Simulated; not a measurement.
# Electron bands of LaTl₃

LaTl₃ (space group Pm3̄m, No. 221), a = 4.799 Å. The plot shows bands computed with LDA+U (a plane-wave cutoff of 420 eV and 8 × 8 × 8 k-points). Dots are the computed points. Zero is the Fermi level.

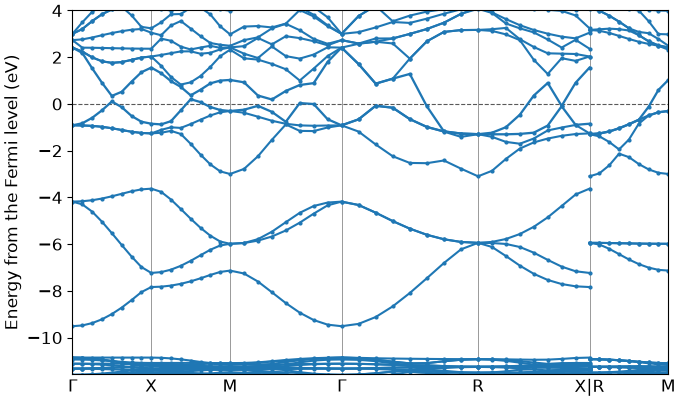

There is no gap: two bands pass through the Fermi level on the path. The lowest of them runs from −1.30 eV between R and X (about 25 % of the way from R) to 0.20 eV between M and X (about 50 % of the way from M). Another, higher up, runs from −1.29 eV at R to 2.41 eV at Γ. No spin–orbit coupling is included, which for Tl changes the bands noticeably.

Cost of the run (SCF, states at listed k-points, bands and DOS, LDA+U, LaTl3, 4 atoms, k-mesh 8×8×8, cutoff 420 eV, dense mesh 10×10×10): 18 s of wall time on 2 threads of Arm Neoverse V1, shared host.
